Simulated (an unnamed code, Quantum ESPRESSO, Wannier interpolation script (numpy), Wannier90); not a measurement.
## Spin Hall response of GaIr

Wanted: a Wannier model of GaIr with spin–orbit coupling and its spin Hall conductivity.

Calculated with the unnamed code; PBE, plane waves, spinors with spin–orbit coupling; Wannier interpolation.

## 1. Starting point

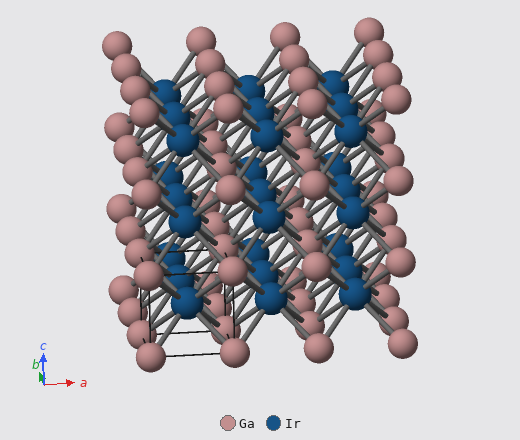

Start, viewed slightly off an axis; gallium pink, iridium blue. 3×3×3 cells are drawn. Some periodic images of atoms are drawn too.

The cell is taken from the Crystallography Open Database. 

## 2. Self-consistent run

Without spin–orbit coupling the spin Hall conductivity of a non-magnetic crystal vanishes, so the run uses two-component states. It also sets the energy scale for the windows of the Wannier step. A path through the zone is solved too, as a test for the model.

input.yaml reads:

```yaml
crystal:
  lattice:
    - [3.004, 0.0, 0.0]
    - [0.0, 3.004, 0.0]
    - [0.0, 0.0, 3.004]
  atoms:
    - { symbol: Ga, position: [0.0, 0.0, 0.0] }
    - { symbol: Ir, position: [0.5, 0.5, 0.5] }
kpoints:
  mp_grid: { grid: [7, 7, 7] }
  band_path:
    path:
      - [0.0, 0.0, 0.0]
      - [0.0, 0.5, 0.0]
      - [0.5, 0.5, 0.0]
      - [0.0, 0.0, 0.0]
      - [0.5, 0.5, 0.5]
      - [0.0, 0.5, 0.0]
    npoints: 15
scf:
  occupations: { method: fermi_dirac, width: 0.05 }
  n_extra_bands: 16
  max_iter: 120
hamiltonian:
  xc: pbe
  pseudopotentials: { kind: nc_fr }
magnetization:
  noncollinear: true
  spin_orbit: true
basis:
  ecutwfc: 870.0
output:
  write_bands: true
  eigenvalues: true
checkpoint:
  write: ck
```

Run with:

```sh
dft run input.yaml --threads 2 --pin off --max-ram 6144MiB --backend cpu --events-out ev --progress --plain --runs-dir out
```

Numbers of over 12 decimals in the logs are rounded to 6 here.

The program printed:

```text
Warning: basis.ecutwfc = 870 eV is below the records' recommended 1088.45545 eV, and the density's cutoff is lower with it unless basis.ecutrho_ratio is high enough to keep the records' density cutoff: compare with a run at a higher cutoff
scf.n_extra_bands = 16 over 30 filled bands (N_el = 30.0): the run solves 46 bands
Engine: dft, aarch64-unknown-linux-gnu
Pseudopotentials: kind: nc_fr
Pseudopotential: Ga, nc_fr, valence charge 13, recommended cutoff 1088.45545 eV (normal), Ga.nc_fr.paw (PseudoDojo's, or run here from an input of PseudoDojo's: the run reads no file of this project's for it)
Pseudopotential: Ir, nc_fr, valence charge 17, recommended cutoff 925.187132 eV (normal), Ir.nc_fr.paw (PseudoDojo's, or run here from an input of PseudoDojo's: the run reads no file of this project's for it)
Functional definition: PBE
  parameter kappa = 0.804
  parameter beta = 0.066725
  exchange = pbe_x(kappa = kappa, mu = beta*pi^2/3)
  correlation = pbe_c(beta = beta)
non-collinear run that drives no moment, with spin-orbit: no starting moment large enough to seed its density (crystal.atoms[].spin), no starting occupations that ask for one, no magnetisation constraint and no magnetic field, so the semilocal B_xc is pinned to zero
Crystal: 2 atoms, lattice volume = 27.108 Å³
Basis set: ecut = 870 eV, 1575 PW (Γ)
Bands: 46, of which v1, the nominal top of the filled ones, is band 30 counted from 1 (29 counted from 0)
Symmetry: 48 space group operations + 48 with time reversal
Magnetic group: BNS 221.93 (UNI 1595), of the structure as read, at distance tolerance 3.0e-5 Å
k-points: 20 of 343
Projection manifold: j_resolved (fully-relativistic pseudo-atomic orbitals)
Non-local potential: Ga, projectors of the file, l = 0: 2, l = 1: 4, l = 2: 4
Non-local potential: Ir, projectors of the file, l = 0: 2, l = 1: 4, l = 2: 4, l = 3: 4
Initial density: superposition of atomic densities (chi_scale 0.1, normalization cell, long waves kept (reshape's long-wave potential 0.00 eV rms))
Initial wavefunctions: pseudopotential atomic-orbital guess
Functional: x = pbe(κ = 0.804, μ = 0.219515), c = pbe(β = 0.066725)
SCF iter   1: F=—  HF=-5220.151679 eV  |F-HF|=—  |Δ(HF+E_count)|=         —  Δρ=4.54e-2  dr2=3.14e-1  dr2_m=0.00e0 (ungated)  ethr=3.10e-3  |M|=0.00e0 ∫|m|=0.00e0 μB  |m|>n=0.0e0 m-floor=0.0e0 τ_xc=0.0e0  β_m=0.30  ⟨swp⟩=9.4  Hψ=3058  notcnv=0  defer=16
preconditioner: auto → none  [insulator: Δε(μ)=0.299 eV  Ē_g=19.158 eV  σ=0.050 eV  W_gap=0.90  n_scr=6 (ndim 8)  ℏωp=33.5 eV  f_vac=0.000  D(μ)=0.18/eV (n_scr^D=0)  ε∞_Penn≈4.0]
SCF iter   2: F=—  HF=-5220.087046 eV  |F-HF|=—  |Δ(HF+E_count)|=   6.46e-2  Δρ=2.58e-2  dr2=6.70e-2  dr2_m=0.00e0 (ungated)  ethr=1.05e-3  |M|=0.00e0 ∫|m|=0.00e0 μB  |m|>n=0.0e0 m-floor=0.0e0 τ_xc=0.0e0  β_m=0.38  ⟨swp⟩=2.6  Hψ=737  notcnv=0  defer=170
SCF iter   3: F=—  HF=-5220.077154 eV  |F-HF|=—  |Δ(HF+E_count)|=   9.89e-3  Δρ=1.35e-2  dr2=1.42e-2  dr2_m=0.00e0 (ungated)  ethr=2.23e-4  |M|=0.00e0 ∫|m|=0.00e0 μB  |m|>n=0.0e0 m-floor=0.0e0 τ_xc=0.0e0  β_m=0.45  ⟨swp⟩=3.9  Hψ=723  notcnv=0  defer=174
SCF iter   4: F=—  HF=-5220.076444 eV  |F-HF|=—  |Δ(HF+E_count)|=   7.10e-4  Δρ=3.00e-3  dr2=5.34e-4  dr2_m=0.00e0 (ungated)  ethr=4.73e-5  |M|=0.00e0 ∫|m|=0.00e0 μB  |m|>n=0.0e0 m-floor=0.0e0 τ_xc=0.0e0  β_m=0.55  ⟨swp⟩=2.6  Hψ=620  notcnv=0  defer=174
SCF iter   5: F=—  HF=-5220.076502 eV  |F-HF|=—  |Δ(HF+E_count)|=   5.79e-5  Δρ=4.00e-4  dr2=2.63e-5  dr2_m=0.00e0 (ungated)  ethr=1.78e-6  |M|=0.00e0 ∫|m|=0.00e0 μB  |m|>n=0.0e0 m-floor=0.0e0 τ_xc=0.0e0  β_m=0.65  ⟨swp⟩=2.6  Hψ=681  notcnv=0  defer=174
SCF iter   6: F=—  HF=-5220.076509 eV  |F-HF|=—  |Δ(HF+E_count)|=   7.15e-6  Δρ=1.25e-4  dr2=3.35e-6  dr2_m=0.00e0 (ungated)  ethr=8.76e-8  |M|=0.00e0 ∫|m|=0.00e0 μB  |m|>n=0.0e0 m-floor=0.0e0 τ_xc=0.0e0  β_m=0.81  ⟨swp⟩=2.6  Hψ=568  notcnv=0  defer=174
SCF iter   7: F=-5220.076509 eV  HF=-5220.076509 eV  |F-HF|=6.48e-10  |Δ(HF+E_count)|=   8.15e-7  Δρ=9.39e-6  dr2=5.90e-9  dr2_m=0.00e0 (ungated)  ethr=3.33e-10  |M|=0.00e0 ∫|m|=0.00e0 μB  |m|>n=0.0e0 m-floor=0.0e0 τ_xc=0.0e0  ⟨swp⟩=8.7  Hψ=2373  notcnv=0
SCF 1 converged in 7 iterations: F = -5220.076509 eV  dr2 = 5.90e-9
NSCF: frozen V_eff on 76 k-points
SCF converged after 7 iterations
Magnetization: |M| = 0.0000 μB,  M = (+0.0000, +0.0000, +0.0000) μB
Absolute magnetization: 0.0000 μB (∫|m|)
  site 0: m = (+0.0000, +0.0000, +0.0000) μB, |m| = 0.0000 μB  (R = 1.07 Å)
  site 1: m = (+0.0000, +0.0000, +0.0000) μB, |m| = 0.0000 μB  (R = 1.07 Å)
Free energy (F): -5220.076509 eV
Harris-Foulkes:  -5220.076509 eV  (|F-HF|=6.48e-10)
Internal energy: -5220.071750 eV  (E = F + TS)
E sigma→0 (E₀):  -5220.074129 eV
Entropy (-TS):   -0.004758 eV (-2.379 meV/atom)
Fermi energy:    21.980547 eV
--- Per-component energies (eV) ---
  E_band       = -38.770008
  E_kinetic    = 2595.430125
  E_local      = -2637.908955  (includes V_loc(G=0)·N_el)
  E_nonlocal   = -887.519025
  E_hartree    = 843.720273
  E_xc         = -1169.726251
  E_vxc        = -796.211081  (∫ρ·V_xc dr)
  E_ewald      = -3964.067916
  E_smearing   = -0.004758  (= −TS)
  E_closure    = -0.000000  (closes the sum)
  Σ components = -5220.076509   (vs F -5220.076509, Δ=0.00e0)
--- Band table (eV; the first three rows and the last of 20) ---
  k-point 0: bands = [... 26 lower, 20.3110, 20.3110, 21.0622, 21.0622, 25.0314, 25.0314, 26.1539, 26.1539, ... 12 higher]
  k-point 1: bands = [... 26 lower, 20.0138, 20.0138, 20.7650, 20.7650, 24.0245, 24.0245, 26.4364, 26.4364, ... 12 higher]
  k-point 2: bands = [... 26 lower, 19.1695, 19.1695, 20.6583, 20.6583, 22.3273, 22.3273, 28.5804, 28.5804, ... 12 higher]
  k-point 19: bands = [... 26 lower, 21.2724, 21.2724, 21.3993, 21.3993, 23.1609, 23.1609, 25.4381, 25.4381, ... 12 higher]
```

Elapsed: 17 s, on 2 threads of Arm Neoverse V2, shared host; peak memory 0.47 GiB; 34 s of CPU time.

Numbers from this step:

```
Fermi energy : 21.98 eV
```

The run, held to time reversal, converged; its Fermi energy lies at 21.98 eV on this program's zero.

The cutoff lies under the one recommended for these potentials, to save time; total energies need not be converged at it.

## 3. The Wannier set

Hall sums need up to millions of k-points, far too many to solve directly. Wannier functions carry the Hamiltonian from a coarse mesh to any point. States in the frozen window are kept exactly on the mesh, and the wide outer window gives the s and p orbitals states to project on.

Trial orbitals: Ga 4s, Ga 4p, Ir 6s, Ir 6p and Ir 5d (26 spinor functions). The windows are counted from the Fermi energy of the run before: outer to 43.8 eV above it, frozen to 3.0 eV.

input.yaml, the sections that differ from step 2:

```yaml
kpoints:
  mp_grid: { grid: [7, 7, 7] }
checkpoint:
  read: ck
  post_process_only: true
output:
  wannier:
    kmesh: [5, 5, 5]
    projections:
      - { species: Ga, l: s, shell: 4 }
      - { species: Ga, l: p, shell: 4 }
      - { species: Ir, l: s, shell: 6 }
      - { species: Ir, l: p, shell: 6 }
      - { species: Ir, l: d, shell: 5 }
    seedname: w
    disentanglement: { window: [8.82, 65.74], frozen_window: [8.82, 24.98] }
# crystal, scf, hamiltonian, magnetization, basis: as in step 2
```

The program printed:

```text
[...]
Ir: the file doesn't list 6p, so it is added from the neutral free atom
[...]
Crystal: 2 atoms, lattice volume = 27.108 Å³
Basis set: ecut = 870 eV, 1575 PW (Γ)
Bands: 46, of which v1, the nominal top of the filled ones, is band 30 counted from 1 (29 counted from 0)
Symmetry: 48 space group operations + 48 with time reversal
[...]
k-points: 20 of 343
Projection manifold: j_resolved (fully-relativistic pseudo-atomic orbitals)
[...]
Stability of the state it starts from, as read at its close in the noncollinear treatment: not read negative (Ritz values of 1 − χ₀K, real part plus size of imaginary part, from 1.0 to 1.2, by its mixing steps under the symmetry group of the SCF that read it)
[...]
NSCF: frozen V_eff on 20 k-points
SCF 1: post-processed at a frozen density
[...]
WARN: eigensolver did not converge (k=0): 2 band(s) unlocked after 20 sweeps at ethr=1.25e-12 eV (storage-precision floor; scheduled 1.00e-12 eV) (lowest unlocked band 42, counted from 0; max residual 1.10e-4 eV among the unlocked bands, 1.10e-4 eV over every band; other slots of this pass that fall short are told together in one closing line; warning suppressed until the next SCF loop or pass starts)
WARN: eigensolver did not converge in 2 slots of this pass, the one above among them; of largest residual over every band (k=11): 2 band(s) unlocked (lowest unlocked band 44, counted from 0; max residual 7.33e-3 eV among the unlocked bands, 7.33e-3 eV over every band); of lowest unlocked band (k=0): band 42
the Wannier pass solved 12 of the 125 points of its mesh, and has the states at the others by symmetry: states obtained by the crystal's operations at points that were solved too leave a residual of 5.39e-13 eV (read by the count's bands and the next), within 5.56e-6 eV
[...]
post-processed at a frozen density (a non-self-consistent diagonalisation pass)
Frozen density: held to its close (this run's Kohn–Sham map moves it by 1.003 times the closing residual that it is held to, a close tighter than 2.5e-8 e/Å³ being held as that figure; up to 4 times is held)
Magnetization: |M| = 0.0000 μB,  M = (+0.0000, +0.0000, +0.0000) μB
Absolute magnetization: 0.0000 μB (∫|m|)
  site 0: m = (+0.0000, +0.0000, +0.0000) μB, |m| = 0.0000 μB  (R = 1.07 Å)
  site 1: m = (+0.0000, +0.0000, +0.0000) μB, |m| = 0.0000 μB  (R = 1.07 Å)
Free energy (F): -5220.076509 eV
[...]
Internal energy: -5220.071750 eV  (E = F + TS)
E sigma→0 (E₀):  -5220.074129 eV
Entropy (-TS):   -0.004758 eV (-2.379 meV/atom)
Fermi energy:    21.980547 eV
[...]
--- Band table (eV; the first three rows and the last of 20) ---
  k-point 0: bands = [... 26 lower, 20.3110, 20.3110, 21.0622, 21.0622, 25.0314, 25.0314, 26.1539, 26.1539, ... 12 higher]
  k-point 1: bands = [... 26 lower, 20.0138, 20.0138, 20.7650, 20.7650, 24.0245, 24.0245, 26.4364, 26.4364, ... 12 higher]
  k-point 2: bands = [... 26 lower, 19.1695, 19.1695, 20.6583, 20.6583, 22.3273, 22.3273, 28.5804, 28.5804, ... 12 higher]
  k-point 19: bands = [... 26 lower, 21.2724, 21.2724, 21.3993, 21.3993, 23.1609, 23.1609, 25.4381, 25.4381, ... 12 higher]
```

Elapsed: 33 s, on 2 threads; peak memory 0.98 GiB; 63 s of CPU time.

The run warns that some states missed the solver's threshold; the test on the path below shows whether that reached the model.

The run wrote the overlaps, projections and energies for the next step.

## 4. Sums over the zone

Now the model is summed over the zone. Several meshes show the convergence; the finer ones use the symmetry of the state to skip equivalent points.

A script picks the subspace from the projections, lowers the spread by a short descent, and takes spin and orbital operators from the orthonormalised projections. Pairs of states closer than 0.02 eV are damped in the spin and orbital sums (the key broadening serves the optics alone). Meshes are rounded to multiples of the Wannier mesh, and the results are averaged over the point group, which imposes its zeros and equalities. The tops of the windows are set anew from the energies on the Wannier mesh. 

berry.in reads:

```
seed = w
model = projections
fermi_energy = 21.98055
temperature = 100
threads = 2
electrons = 12
meshes = 35 35 35  70 70 70  105 105 105
reduce_mesh = true
outer_window = 8.82 65.23
frozen_window = 8.82 24.98
subspace_iterations = 15
spread_steps = 150
start = atomic
broadening = 0.1
bands_file = bands.tsv
path = 0 0 0  0 0.5 0  0.5 0.5 0  0 0 0  0.5 0.5 0.5  0 0.5 0
check_window = 1.5
```

Run with:

```sh
python berry.py berry.in
```

The program printed:

```text
Wannier interpolation of Berry-phase quantities

 bands 82, functions 26, k-points 125 (5 5 5), neighbours 6
 states in the outer window: 56 to 62; frozen: 12 to 16
 subspace: Omega_I = 21.1059 A^2 after 15 iterations; least singular value of the projections 9.66e-02; spread descent 50 steps; share on the trial orbitals 0.9868
 total spread 34.7983 A^2
   n      centre (A)                     spread (A^2)
   1    0.0000    0.0000    0.0000     1.2404
   2    0.0000    0.0000    0.0000     1.2404
   3    0.0000    0.0000    0.0000     1.3335
   4    0.0000    0.0000    0.0000     1.3335
   5    0.0000    0.0000    0.0000     1.3334
   6    0.0000    0.0000    0.0000     1.3334
[...]
sums are averaged over 96 operations of the point group (48 with time reversal)
 Fermi level of the model for 12 electrons at 100 K: 22.1016 eV (+121 meV from the typed one)

 bands on the path within 1.5 eV of the Fermi level: miss against the run's own, r.m.s. 25.6 meV, largest 120 meV (392 levels)
 model ready after 12 s

 anomalous Hall conductivity at the Fermi level (S/cm)
   mesh            T = 0: yz          zx          xy    |  T: yz          zx          xy       seconds   points summed
   35   35   35          0.0         0.0         0.0  |         0.0         0.0         0.0      23.9     42875
   70   70   70          0.0         0.0         0.0  |         0.0         0.0         0.0       8.3     15000
  105  105  105          0.0         0.0         0.0  |         0.0         0.0         0.0      19.3     35750
 mesh 35 35 35: spin Hall z:xy x:yz y:zx     701.7     701.7     701.7; orbital    1297.1    1297.1    1297.1; Nernst   0.000   0.000   0.000
 mesh 70 70 70: spin Hall z:xy x:yz y:zx     654.2     654.2     654.2; orbital    1269.5    1269.5    1269.5; Nernst   0.000   0.000   0.000
 mesh 105 105 105: spin Hall z:xy x:yz y:zx     652.3     652.3     652.3; orbital    1277.2    1277.2    1277.2; Nernst   0.000   0.000   0.000
 largest part removed by the averaging on the shifted mesh 35 35 35 (noise of model and mesh): ahc 0, shc 52, ohc 76

 at the Fermi level, T = 100 K: states below 12.000, density of states 0.488 /eV a cell
[...]
plasma energies xx yy zz (eV):    4.631    4.631    4.631
[...]
spin Hall conductivity ((hbar/e) S/cm); rows current, columns field
   x         0.0        0.0        0.0
             0.0        0.0      652.3
             0.0     -652.3        0.0
   y         0.0        0.0     -652.3
             0.0        0.0        0.0
           652.3        0.0        0.0
   z         0.0      652.3        0.0
          -652.3        0.0        0.0
             0.0        0.0        0.0
 orbital (atom-centred) Hall conductivity ((hbar/e) S/cm); rows current, columns field
   x         0.0        0.0        0.0
             0.0        0.0     1277.2
             0.0    -1277.2        0.0
   y         0.0        0.0    -1277.2
             0.0        0.0        0.0
          1277.2        0.0        0.0
   z         0.0     1277.2        0.0
         -1277.2        0.0        0.0
             0.0        0.0        0.0
[...]
done after 63 s
```

The job ended after 63 s (2 threads; peak memory 0.43 GiB).

Counting electrons on the dense mesh moves the Fermi energy by +121 meV from the typed one; the mesh and smearing of the self-consistent run and the miss of the model all enter. All sums of the script use the moved value.

The model follows the run's bands within 1.5 eV of the Fermi energy to 26 meV r.m.s. and 120 meV at worst, inside the 50 and 400 meV that were set as limits.

Wannier model against the run's bands. The electronic bands at the labelled points (eV, zero at the Fermi level of the self-consistent run; # counts the bands kept):

```
point     #5     #6     #7     #8     #9    #10    #11    #12
    Γ  -1.67  -1.67  -1.67  -1.67  -0.92  -0.92   3.65   3.65
    X  -3.96  -3.96  -3.46  -3.46  -1.32  -1.32   0.38   0.38
    M  -3.07  -3.07  -2.84  -2.84  -2.51  -2.51  -0.13  -0.13
    Γ  -1.67  -1.67  -1.67  -1.67  -0.92  -0.92   3.65   3.65
    R  -1.60  -1.60  -0.07  -0.07  -0.07  -0.07   2.33   2.33
    X  -3.96  -3.96  -3.46  -3.46  -1.32  -1.32   0.38   0.38
```

The same for DFT:

```
point     #5     #6     #7     #8     #9    #10    #11    #12
    Γ  -1.67  -1.67  -1.67  -1.67  -0.92  -0.92   3.05   3.05
    X  -3.96  -3.96  -3.45  -3.45  -1.32  -1.32   0.36   0.36
    M  -3.19  -3.19  -2.83  -2.83  -2.51  -2.51  -0.14  -0.14
    Γ  -1.67  -1.67  -1.67  -1.67  -0.92  -0.92   3.05   3.05
    R  -1.64  -1.64  -0.06  -0.06  -0.06  -0.06   2.14   2.14
    X  -3.96  -3.96  -3.45  -3.45  -1.32  -1.32   0.36   0.36
```

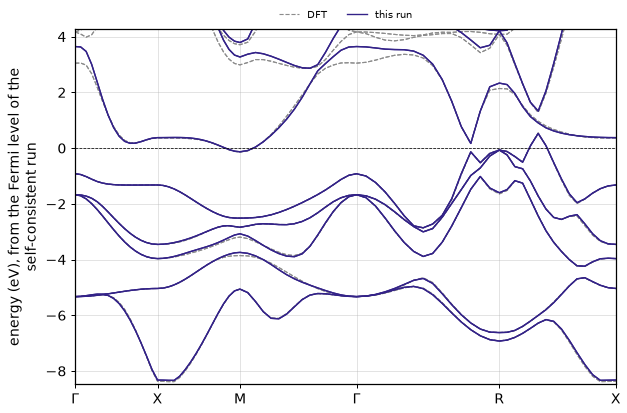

Electronic bands along the path; dashed: DFT.

On the meshes from coarse to fine the spin Hall component z:xy at 100 K reads 702, 654 and 652 (hbar/e) S/cm. The last step changes it by under 1 %, so at the Fermi energy the sum has settled for this model.

T = 100 K, mesh [105, 105, 105]. Spin Hall conductivity, z:xy = x:yz = y:zx against shift of the Fermi energy, zero at the neutral filling:

```
shift of the Fermi energy (eV)  spin Hall conductivity, z:xy = x:yz = y:zx ((hbar/e) S/cm)
                         -1.50                                                         223
                         -1.25                                                         167
                         -1.00                                                         206
                         -0.75                                                         302
                         -0.50                                                         368
                         -0.25                                                         499
                          0.00                                                         652
                          0.25                                                         532
                          0.50                                                         642
                          0.75                                                         429
                          1.00                                                         472
                          1.25                                                         541
                          1.50                                                         518
```

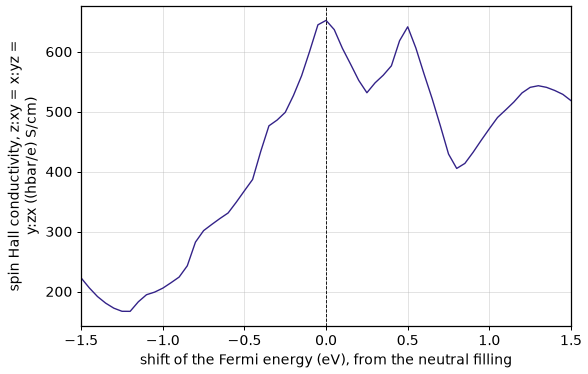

Spin Hall conductivity, z:xy = x:yz = y:zx, plotted against shift of the Fermi energy.

## 5. A variant

This run tests a mistake that is easy to make.

Changes to berry.in since step 4:

```diff
@@ -6,6 +6,5 @@
 electrons = 12
-meshes = 35 35 35  70 70 70  105 105 105
+meshes = 35 35 35  70 70 70
 reduce_mesh = true
 outer_window = 8.82 65.23
-frozen_window = 8.82 24.98
 subspace_iterations = 15
@@ -14,2 +13,3 @@
 broadening = 0.1
+frozen_window = 8.82 46.15
 bands_file = bands.tsv
```

Run with:

```sh
python berry.py berry.in
```

The program printed:

```text
Wannier interpolation of Berry-phase quantities

 bands 82, functions 26, k-points 125 (5 5 5), neighbours 6
 states in the outer window: 56 to 62; frozen: 30 to 38
 Error: more frozen states than functions at some k-point
```

It took 1.7 s on 2 threads; peak memory 0.43 GiB.

The run ended with an error.

The program's message: “Error: more frozen states than functions at some k-point”

The change that led to it: frozen_window = "8.82 46.15".

Every frozen state needs a function of its own, and at some k-point this window holds more states than there are functions. The top of the frozen window has to come down.

[end of part 1 of 2]

[Logs and program files are shortened in this print: banners, set-up blocks, solver, clock and traceback lines can be left out without a mark of their own.]

[Logs are printed without paths, hosts, clocks, repeated set-up lines and the standing remarks that a program may print on its own settings, such as how far it seeks lower states.]

[Hosts, paths, dates, database ids (printed as entryN), source tags and the programs' standing remarks are cut or masked in the printed files.]

[Where a cell is said to come from a database of computed structures, the database is the Materials Project.]

[Lattice constants of own cells that a recipe calls measured were typed without a cited source.]

[This study's Quantum ESPRESSO runs used version 7.5.]
